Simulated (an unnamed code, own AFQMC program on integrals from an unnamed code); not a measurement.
# BGe (doublet): quantum Monte Carlo beside coupled cluster, cc-pVDZ

How near does AFQMC come to the top of the ladder for BGe (doublet)?

Program: unnamed code, Gaussian basis, and an in-house AFQMC program on its integrals; all values are calculated. Level of theory: cc-pVDZ, frozen cores. These are calculated values, not measurements.

Plan: Full CI; PBE (unrestricted); CCSD(T) on UHF; r2SCAN (unrestricted); PBE0 (unrestricted); CCSDT(Q) on UHF; B3LYP (unrestricted); wB97M-V (unrestricted); B2PLYP (unrestricted); CCSDTQ on UHF; CCSD(T) on UHF; CCSD(T) on UHF; PBE (unrestricted); r2SCAN (unrestricted); PBE0 (unrestricted); B3LYP (unrestricted); wB97M-V (unrestricted); B2PLYP (unrestricted); Phaseless AFQMC, CISD trial on UHF; Phaseless AFQMC, CISD trial on UHF; Phaseless AFQMC, first-order trial on UHF; CCSD(T) on ROHF; Full CI in the symmetry of the determinant; Full CI; CCSDT(Q) on ROHF; CCSDTQ on ROHF; Phaseless AFQMC, first-order trial on ROHF.

6 further runs of the same task are left out: 6 that didn't finish.

**1. The system**

The geometry is a PBE0/def2-TZVP stationary point (not a proven minimum) of the parent state, kept for this charge and spin. No spin-orbit coupling is included. The filled d shell of Ge may be among the frozen orbitals whatever the setting's name suggests; the logs give the count.

2 atoms, charge 0, spin multiplicity 2.

Atoms are counted from 1 here; the program's logs count them from 0.

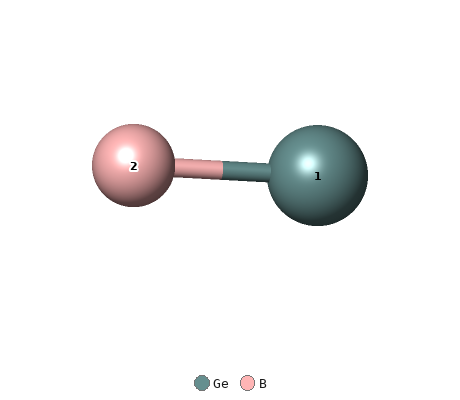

The geometry (germanium teal, boron pink); atoms are numbered from 1 in the order of the file.

**2. Full CI**

in.yaml

```yaml
crystal:
  periodic: [false, false, false]
  atoms:
    - {symbol: Ge, position_ang: [0.000000, 0.000000, 0.000000]}
    - {symbol: B, position_ang: [0.000000, 0.000000, 1.977400]}
basis:
  gaussian: {orbitals: cc-pVDZ}
magnetization: {spin_polarized: false, initial_magnetization: 1}
correlation: {method: fci, electrons: outside_noble_gas}
```

Started as:

```console
dft run in.yaml --threads 1 --pin off --events-out ev --progress --plain --max-ram 16896MiB --backend cuda --devices 0, --max-vram 18GiB
```

What it wrote (excerpt; [...] marks lines left out):

```text
Functional definition: HF
  name "HF"
  cite "Fock, Z. Phys. 61, 126 (1930) doi:10.1007/BF01340294"
  parent pbe
[...]
773 factors; integrals over basis functions are off by at most 1.4e-7 eV
[...]
mean field -57139.48039777 eV, -2099.8371740872 hartree, gradient 2.1e-6 eV, S^2 0.750000; 16 other end points of the search recorded, 0 dependent functions left out
[...]
determinant -57139.48039777 eV, -2099.8371740872 hartree, with singles and doubles -57143.64543647 eV, -2099.9902364362 hartree
determinant -57139.07404845 eV, -2099.8222410251 hartree, with singles and doubles -57143.02122041 eV, -2099.9672969193 hartree
determinant -57138.75187984 eV, -2099.8104015470 hartree, with singles and doubles -57143.63215127 eV, -2099.9897482141 hartree
determinant -57139.48039777 eV, -2099.8371740872 hartree, with singles and doubles -57143.64699930 eV, -2099.9902938693 hartree
determinant -57138.75187984 eV, -2099.8104015470 hartree, with singles and doubles -57143.63221605 eV, -2099.9897505948 hartree
unrestricted determinant -57140.51801517 eV, -2099.8753058232 hartree, S^2 1.7732
15 core orbitals not correlated: weight in the atoms' cores, before any rotation towards them, 1.000 or more for the frozen orbitals, at most 0.000 for the correlated occupied ones
reference -57139.48039777 eV, -2099.8371740872 hartree; 4, 3 occupied and 22, 23 virtual orbitals, 773 factors
state -57144.09323390 eV, -2100.0066926884 hartree
Total energy: -57144.09323390 eV, -2100.0066926884 hartree
```

It took 15 s on 1 × NVIDIA H100 80GB HBM3 with 1 thread of AMD EPYC 7R13 (Zen 3), shared host; peak host memory 1.5 GiB.

From the report: 9,717,824 determinants, symmetry B2.

**3. PBE (unrestricted)**

in.yaml

```yaml
crystal:
  periodic: [false, false, false]
  atoms:
    - {symbol: Ge, position_ang: [0.000000, 0.000000, 0.000000]}
    - {symbol: B, position_ang: [0.000000, 0.000000, 1.977400]}
basis:
  gaussian: {orbitals: cc-pVDZ}
magnetization: {spin_polarized: true, initial_magnetization: 1}
hamiltonian: {xc: {name: PBE}}
output: {orbitals: {seedname: orbitals}}
```

Started as:

```console
dft run in.yaml --threads 1 --pin off --events-out ev --progress --plain --max-ram 5632MiB --backend cpu
```

What it wrote (excerpt; [...] marks lines left out):

```text
Functional definition: PBE
  name "PBE"
  cite "Perdew, Burke & Ernzerhof, Phys. Rev. Lett. 77, 3865 (1996) doi:10.1103/PhysRevLett.77.3865"
  parent pbe
[...]
462 factors; integrals over basis functions are off by at most 9.8e-4 eV
[...]
mean field -57179.12581528 eV, -2101.2941163080 hartree, gradient 3.2e-6 eV, S^2 1.761507; 8 other end points of the search recorded, 0 dependent functions left out
reference -57179.12583948 eV, -2101.2941171975 hartree; 19, 18 occupied and 22, 23 virtual orbitals, 462 factors
Total energy: -57179.12583948 eV, -2101.2941171975 hartree
```

Wall time 4 s (1 thread of AMD EPYC 7R13 (Zen 3), shared host); peak memory 1.5 GiB.

From the report: ⟨S²⟩ of the determinant 1.762 (pure doublet: 0.75). The determinant is far from a pure spin state, so its energy mixes those of several spin states (harmless only where they are near-degenerate, as at dissociation).

**4. CCSD(T) on UHF**

in.yaml: that of step 3 with these lines changed.

```diff
@@ -8,3 +8,2 @@
 magnetization: {spin_polarized: true, initial_magnetization: 1}
-hamiltonian: {xc: {name: PBE}}
-output: {orbitals: {seedname: orbitals}}
+correlation: {method: ccsd_t, electrons: outside_noble_gas, hamiltonian_folder: ham}
```

Started as:

```console
dft run in.yaml --threads 1 --pin off --events-out ev --progress --plain --max-ram 16896MiB --backend cuda --devices 0, --max-vram 18GiB
```

What it wrote (excerpt; [...] marks lines left out):

```text
Functional definition: HF
  name "HF"
  cite "Fock, Z. Phys. 61, 126 (1930) doi:10.1007/BF01340294"
  parent pbe
[...]
462 factors; integrals over basis functions are off by at most 9.8e-4 eV
[...]
mean field -57140.61596506 eV, -2099.8789054154 hartree, gradient 1.1e-6 eV, S^2 1.801359; 21 other end points of the search recorded, 0 dependent functions left out
determinant -57140.61596506 eV, -2099.8789054154 hartree, with singles and doubles -57144.17462025 eV, -2100.0096835814 hartree
[...]
reference -57140.61596506 eV, -2099.8789054154 hartree; 4, 3 occupied and 22, 23 virtual orbitals, 462 factors
second order -2.67502894 eV of doubles, -0.00000000 eV of singles
cycle   1  -3.57670135 eV  change   -6.9e-8 eV  update   2.3e-6
perturbative correction -0.22115760 eV, -0.0081273918 hartree
WARN: the results are in doubt because among natural orbitals full CI differs from the method by +0.589 eV
Total energy: -57144.41382401 eV, -2100.0184741574 hartree
In doubt: among natural orbitals full CI differs from the method by +0.589 eV
```

Run time: 8.5 s. Hardware: 1 × NVIDIA H100 80GB HBM3 with 1 thread of AMD EPYC 7R13 (Zen 3), shared host; peak host memory 1.5 GiB.

From the report: ⟨S²⟩ of the determinant 1.801 (pure doublet: 0.75); correlation -3.7979 eV; T1 0.028; largest double amplitude 0.12. The determinant is far from a pure spin state, so its energy mixes those of several spin states (harmless only where they are near-degenerate, as at dissociation). The program marks this result as in doubt; its last lines say why.

This run also writes the integrals to the folder ham.

**5. r2SCAN (unrestricted)**

in.yaml: that of step 4 with these lines changed.

```diff
@@ -8,2 +8,2 @@
 magnetization: {spin_polarized: true, initial_magnetization: 1}
-correlation: {method: ccsd_t, electrons: outside_noble_gas, hamiltonian_folder: ham}
+hamiltonian: {xc: {name: r2SCAN}}
```

Started as:

```console
dft run in.yaml --threads 1 --pin off --events-out ev --progress --plain --max-ram 5632MiB --backend cpu
```

What it wrote (excerpt; [...] marks lines left out):

```text
Functional definition: r2SCAN
  name "r2SCAN"
  cite "Furness, Kaplan, Ning, Perdew & Sun, J. Phys. Chem. Lett. 11, 8208 (2020) doi:10.1021/acs.jpclett.0c02405"
  cite "Furness, Kaplan, Ning, Perdew & Sun, J. Phys. Chem. Lett. 11, 9248 (2020) doi:10.1021/acs.jpclett.0c03077"
  parent r2scan
[...]
462 factors; integrals over basis functions are off by at most 9.8e-4 eV
[...]
mean field -57188.04596411 eV, -2101.6219257312 hartree, gradient 3.3e-6 eV, S^2 1.775718; 9 other end points of the search recorded, 0 dependent functions left out
reference -57188.04597303 eV, -2101.6219260589 hartree; 19, 18 occupied and 22, 23 virtual orbitals, 462 factors
Total energy: -57188.04597303 eV, -2101.6219260589 hartree
```

It took 11 s on 1 thread of AMD EPYC 7R13 (Zen 3), shared host; peak memory 1.5 GiB.

From the report: ⟨S²⟩ of the determinant 1.776 (pure doublet: 0.75). The determinant is far from a pure spin state, so its energy mixes those of several spin states (harmless only where they are near-degenerate, as at dissociation).

**6. PBE0 (unrestricted)**

in.yaml: that of step 5 with these lines changed.

```diff
@@ -8,2 +8,3 @@
 magnetization: {spin_polarized: true, initial_magnetization: 1}
-hamiltonian: {xc: {name: r2SCAN}}
+hamiltonian: {xc: {name: PBE0}}
+output: {orbitals: {seedname: orbitals}}
```

Same command.

What it wrote (excerpt; [...] marks lines left out):

```text
Functional definition: PBE0
  name "PBE0"
  cite "Adamo & Barone, J. Chem. Phys. 110, 6158 (1999) doi:10.1063/1.478522"
  cite "Perdew, Burke & Ernzerhof, Phys. Rev. Lett. 77, 3865 (1996) doi:10.1103/PhysRevLett.77.3865"
  parent pbe
[...]
462 factors; integrals over basis functions are off by at most 9.8e-4 eV
[...]
mean field -57180.62349147 eV, -2101.3491548928 hartree, gradient 6.1e-6 eV, S^2 1.767982; 11 other end points of the search recorded, 0 dependent functions left out
reference -57180.62350966 eV, -2101.3491555615 hartree; 19, 18 occupied and 22, 23 virtual orbitals, 462 factors
Total energy: -57180.62350966 eV, -2101.3491555615 hartree
```

Run time: 7.5 s. Hardware: 1 thread of AMD EPYC 7R13 (Zen 3), shared host; peak memory 1.5 GiB.

From the report: ⟨S²⟩ of the determinant 1.768 (pure doublet: 0.75). The determinant is far from a pure spin state, so its energy mixes those of several spin states (harmless only where they are near-degenerate, as at dissociation).

**7. CCSDT(Q) on UHF**

in.yaml: that of step 6 with these lines changed.

```diff
@@ -8,3 +8,2 @@
 magnetization: {spin_polarized: true, initial_magnetization: 1}
-hamiltonian: {xc: {name: PBE0}}
-output: {orbitals: {seedname: orbitals}}
+correlation: {method: ccsdt_q, electrons: outside_noble_gas}
```

Started as:

```console
dft run in.yaml --threads 1 --pin off --events-out ev --progress --plain --max-ram 16896MiB --backend cuda --devices 0, --max-vram 18GiB
```

What it wrote (excerpt; [...] marks lines left out):

```text
Functional definition: HF
  name "HF"
  cite "Fock, Z. Phys. 61, 126 (1930) doi:10.1007/BF01340294"
  parent pbe
[...]
773 factors; integrals over basis functions are off by at most 1.4e-7 eV
[...]
mean field -57140.61600999 eV, -2099.8789070665 hartree, gradient 1.2e-6 eV, S^2 1.801359; 22 other end points of the search recorded, 0 dependent functions left out
determinant -57140.61600999 eV, -2099.8789070665 hartree, with singles and doubles -57144.17466607 eV, -2100.0096852652 hartree
[...]
second order -2.67502882 eV of doubles, -0.00000000 eV of singles
cycle   1  -3.20411127 eV  change   -5.3e-1 eV  update   8.8e-2
[...]
cycle  27  -4.12994184 eV  change   -5.3e-8 eV  update   5.0e-7
perturbative correction -0.17312066 eV, -0.0063620669 hartree
WARN: the results are in doubt because among natural orbitals full CI differs from the method by +0.976 eV
Total energy: -57144.91907249 eV, -2100.0370416966 hartree
In doubt: among natural orbitals full CI differs from the method by +0.976 eV
```

Wall time 14 s (1 × NVIDIA H100 80GB HBM3 with 1 thread of AMD EPYC 7R13 (Zen 3), shared host); peak host memory 1.5 GiB.

From the report: ⟨S²⟩ of the determinant 1.801 (pure doublet: 0.75); correlation -4.3031 eV; T1 0.036; largest double amplitude 0.61. The determinant is far from a pure spin state, so its energy mixes those of several spin states (harmless only where they are near-degenerate, as at dissociation). The program marks this result as in doubt; its last lines say why.

**8. B3LYP (unrestricted)**

in.yaml: that of step 7 with these lines changed.

```diff
@@ -8,2 +8,2 @@
 magnetization: {spin_polarized: true, initial_magnetization: 1}
-correlation: {method: ccsdt_q, electrons: outside_noble_gas}
+hamiltonian: {xc: {name: B3LYP}}
```

Started as:

```console
dft run in.yaml --threads 1 --pin off --events-out ev --progress --plain --max-ram 5632MiB --backend cpu
```

What it wrote (excerpt; [...] marks lines left out):

```text
Functional definition: B3LYP
  name "B3LYP"
  cite "Stephens, Devlin, Chabalowski & Frisch, J. Phys. Chem. 98, 11623 (1994) doi:10.1021/j100096a001"
  cite "Becke, Phys. Rev. A 38, 3098 (1988) doi:10.1103/PhysRevA.38.3098"
  cite "Lee, Yang & Parr, Phys. Rev. B 37, 785 (1988) doi:10.1103/PhysRevB.37.785"
  cite "Vosko, Wilk & Nusair, Can. J. Phys. 58, 1200 (1980) doi:10.1139/p80-159"
[...]
462 factors; integrals over basis functions are off by at most 9.8e-4 eV
[...]
mean field -57190.08060659 eV, -2101.6966974632 hartree, gradient 2.5e-6 eV, S^2 1.762268; 7 other end points of the search recorded, 0 dependent functions left out
reference -57190.08076836 eV, -2101.6967034081 hartree; 19, 18 occupied and 22, 23 virtual orbitals, 462 factors
Total energy: -57190.08076836 eV, -2101.6967034081 hartree
```

Wall time 4.6 s (1 thread of AMD EPYC 7R13 (Zen 3), shared host); peak memory 1.5 GiB.

From the report: ⟨S²⟩ of the determinant 1.762 (pure doublet: 0.75). The determinant is far from a pure spin state, so its energy mixes those of several spin states (harmless only where they are near-degenerate, as at dissociation).

**9. wB97M-V (unrestricted)**

in.yaml: that of step 8 with these lines changed.

```diff
@@ -8,2 +8,3 @@
 magnetization: {spin_polarized: true, initial_magnetization: 1}
-hamiltonian: {xc: {name: B3LYP}}
+hamiltonian: {xc: {name: wB97M-V}}
+output: {orbitals: {seedname: orbitals}}
```

Same command.

What it wrote (excerpt; [...] marks lines left out):

```text
Functional definition: wB97M-V
  name "wB97M-V"
  cite "Mardirossian & Head-Gordon, J. Chem. Phys. 144, 214110 (2016) doi:10.1063/1.4952647"
  cite "Becke, J. Chem. Phys. 107, 8554 (1997) doi:10.1063/1.475007"
  cite "Vydrov & Van Voorhis, J. Chem. Phys. 133, 244103 (2010) doi:10.1063/1.3521275"
  # Of w^i u^j: cxij and so on, Table III.
[...]
  gx(w, u) = 1 - cx + cx01*u + cx10*w
[...]
462 factors; integrals over basis functions are off by at most 9.8e-4 eV
128 factors; integrals over basis functions are off by at most 8.1e-6 eV
[...]
mean field -57185.17538243 eV, -2101.5164338001 hartree, gradient 6.1e-6 eV, S^2 1.761326; 9 other end points of the search recorded, 0 dependent functions left out
reference -57185.17540955 eV, -2101.5164347968 hartree; 19, 18 occupied and 22, 23 virtual orbitals, 462 factors
Total energy: -57185.17540955 eV, -2101.5164347968 hartree
```

Wall time 19 s (1 thread of AMD EPYC 7R13 (Zen 3), shared host); peak memory 1.5 GiB.

From the report: ⟨S²⟩ of the determinant 1.761 (pure doublet: 0.75). The determinant is far from a pure spin state, so its energy mixes those of several spin states (harmless only where they are near-degenerate, as at dissociation).

**10. B2PLYP (unrestricted)**

in.yaml: that of step 9 with these lines changed.

```diff
@@ -8,3 +8,3 @@
 magnetization: {spin_polarized: true, initial_magnetization: 1}
-hamiltonian: {xc: {name: wB97M-V}}
-output: {orbitals: {seedname: orbitals}}
+hamiltonian: {xc: {name: B2PLYP}}
+correlation: {electrons: outside_noble_gas}
```

Same command.

What it wrote (excerpt; [...] marks lines left out):

```text
Functional definition: B2PLYP
  name "B2PLYP"
  cite "Grimme, J. Chem. Phys. 124, 034108 (2006) doi:10.1063/1.2148954"
  cite "Becke, Phys. Rev. A 38, 3098 (1988) doi:10.1103/PhysRevA.38.3098"
  cite "Lee, Yang & Parr, Phys. Rev. B 37, 785 (1988) doi:10.1103/PhysRevB.37.785"
[...]
462 factors; integrals over basis functions are off by at most 9.8e-4 eV
[...]
mean field -57175.54582664 eV, -2101.1625541520 hartree, gradient 2.3e-6 eV, S^2 1.774006; 10 other end points of the search recorded, 0 dependent functions left out
15 core orbitals not correlated: weight in the atoms' cores, before any rotation towards them, 0.999 or more for the frozen orbitals, at most 0.001 for the correlated occupied ones
reference -57175.54593041 eV, -2101.1625579656 hartree; 4, 3 occupied and 22, 23 virtual orbitals, 462 factors
second order -3.66496317 eV of doubles, -0.00000000 eV of singles
Total energy: -57176.53547047 eV, -2101.1989228920 hartree
```

Run time: 5.5 s. Hardware: 1 thread of AMD EPYC 7R13 (Zen 3), shared host; peak memory 1.5 GiB.

From the report: ⟨S²⟩ of the determinant 1.774 (pure doublet: 0.75). The determinant is far from a pure spin state, so its energy mixes those of several spin states (harmless only where they are near-degenerate, as at dissociation).

**11. CCSDTQ on UHF**

in.yaml: that of step 10 with these lines changed.

```diff
@@ -8,3 +8,2 @@
 magnetization: {spin_polarized: true, initial_magnetization: 1}
-hamiltonian: {xc: {name: B2PLYP}}
-correlation: {electrons: outside_noble_gas}
+correlation: {method: ccsdtq, electrons: outside_noble_gas}
```

Started as:

```console
dft run in.yaml --threads 1 --pin off --events-out ev --progress --plain --max-ram 16896MiB --backend cuda --devices 0, --max-vram 18GiB
```

What it wrote (excerpt; [...] marks lines left out):

```text
Functional definition: HF
  name "HF"
  cite "Fock, Z. Phys. 61, 126 (1930) doi:10.1007/BF01340294"
  parent pbe
[...]
773 factors; integrals over basis functions are off by at most 1.4e-7 eV
[...]
mean field -57140.61600999 eV, -2099.8789070665 hartree, gradient 1.2e-6 eV, S^2 1.801359; 22 other end points of the search recorded, 0 dependent functions left out
determinant -57140.61600999 eV, -2099.8789070665 hartree, with singles and doubles -57144.17466607 eV, -2100.0096852652 hartree
[...]
second order -2.67502882 eV of doubles, -0.00000000 eV of singles
cycle   1  -3.20411127 eV  change   -5.3e-1 eV  update   8.8e-2
[...]
the amplitudes ended above the screening CCSD energy; trying again from the screening CCSD amplitudes
[...]
cycle  35  -3.42574847 eV  change    3.5e-7 eV  update   3.4e-7
WARN: the amplitudes ended 0.151 eV above the screening CCSD of this reference; another start, from that CCSD's amplitudes, converged but did not end clearly lower
Total energy: -57144.04175993 eV, -2100.0048010549 hartree
```

It took 31 s on 1 × NVIDIA H100 80GB HBM3 with 1 thread of AMD EPYC 7R13 (Zen 3), shared host; peak host memory 1.5 GiB.

From the report: ⟨S²⟩ of the determinant 1.801 (pure doublet: 0.75); correlation -3.4257 eV; T1 0.023; largest double amplitude 0.43. The determinant is far from a pure spin state, so its energy mixes those of several spin states (harmless only where they are near-degenerate, as at dissociation). The report marks this result as in doubt.

**12. CCSD(T) on UHF**

in.yaml

```yaml
crystal:
  periodic: [false, false, false]
  atoms:
    - {symbol: Ge, position_ang: [0.000000, 0.000000, 0.000000]}
    - {symbol: B, position_ang: [0.000000, 0.000000, 1.977400]}
basis:
  gaussian: {orbitals: def2-TZVPP}
magnetization: {spin_polarized: true, initial_magnetization: 1}
correlation: {method: ccsd_t, electrons: outside_noble_gas}
```

Same command.

What it wrote (excerpt; [...] marks lines left out):

```text
Functional definition: HF
  name "HF"
  cite "Fock, Z. Phys. 61, 126 (1930) doi:10.1007/BF01340294"
  parent pbe
[...]
517 factors; integrals over basis functions are off by at most 1.3e-3 eV
[...]
mean field -57141.57444726 eV, -2099.9141289865 hartree, gradient 3.9e-6 eV, S^2 1.806478; 22 other end points of the search recorded, 0 dependent functions left out
determinant -57141.57444726 eV, -2099.9141289865 hartree, with singles and doubles -57145.73165677 eV, -2100.0669036182 hartree
[...]
reference -57141.57444726 eV, -2099.9141289865 hartree; 4, 3 occupied and 60, 61 virtual orbitals, 517 factors
second order -3.26429338 eV of doubles, -0.00000000 eV of singles
cycle   1  -4.10785698 eV  change    5.0e-7 eV  update   3.6e-6
perturbative correction -0.27531446 eV, -0.0101176198 hartree
WARN: the results are in doubt because among natural orbitals full CI differs from the method by +0.539 eV
Total energy: -57145.95761870 eV, -2100.0752075658 hartree
In doubt: among natural orbitals full CI differs from the method by +0.539 eV
```

It took 14 s on 1 × NVIDIA H100 80GB HBM3 with 1 thread of AMD EPYC 7R13 (Zen 3), shared host; peak host memory 1.5 GiB.

From the report: ⟨S²⟩ of the determinant 1.806 (pure doublet: 0.75); correlation -4.3832 eV; T1 0.030; largest double amplitude 0.09. The determinant is far from a pure spin state, so its energy mixes those of several spin states (harmless only where they are near-degenerate, as at dissociation). The program marks this result as in doubt; its last lines say why.

**13. CCSD(T) on UHF**

in.yaml: that of step 12 with these lines changed.

```diff
@@ -6,3 +6,3 @@
 basis:
-  gaussian: {orbitals: def2-TZVPP}
+  gaussian: {orbitals: "def2-QZVPP.json"}
 magnetization: {spin_polarized: true, initial_magnetization: 1}
```

Same command.

What it wrote (excerpt; [...] marks lines left out):

```text
Functional definition: HF
  name "HF"
  cite "Fock, Z. Phys. 61, 126 (1930) doi:10.1007/BF01340294"
  parent pbe
[...]
967 factors; integrals over basis functions are off by at most 1.1e-3 eV
[...]
mean field -57142.72246763 eV, -2099.9563179569 hartree, gradient 1.3e-6 eV, S^2 1.806578; 22 other end points of the search recorded, 0 dependent functions left out
determinant -57142.72246763 eV, -2099.9563179569 hartree, with singles and doubles -57147.11233536 eV, -2100.1176426203 hartree
[...]
reference -57142.72246763 eV, -2099.9563179569 hartree; 4, 3 occupied and 127, 128 virtual orbitals, 967 factors
second order -3.49623334 eV of doubles, -0.00000000 eV of singles
cycle   1  -4.27430523 eV  change    1.2e-6 eV  update   4.2e-6
perturbative correction -0.29344195 eV, -0.0107837929 hartree
WARN: the results are in doubt because among natural orbitals full CI differs from the method by +0.532 eV
Total energy: -57147.29021481 eV, -2100.1241795699 hartree
In doubt: among natural orbitals full CI differs from the method by +0.532 eV
```

It took 25 s on 1 × NVIDIA H100 80GB HBM3 with 1 thread of AMD EPYC 7R13 (Zen 3), shared host; peak host memory 1.5 GiB.

From the report: ⟨S²⟩ of the determinant 1.807 (pure doublet: 0.75); correlation -4.5677 eV; T1 0.030; largest double amplitude 0.08. The determinant is far from a pure spin state, so its energy mixes those of several spin states (harmless only where they are near-degenerate, as at dissociation). Mind the lines of doubt at the end of the log.

(Part 1 of 3 ends here.)
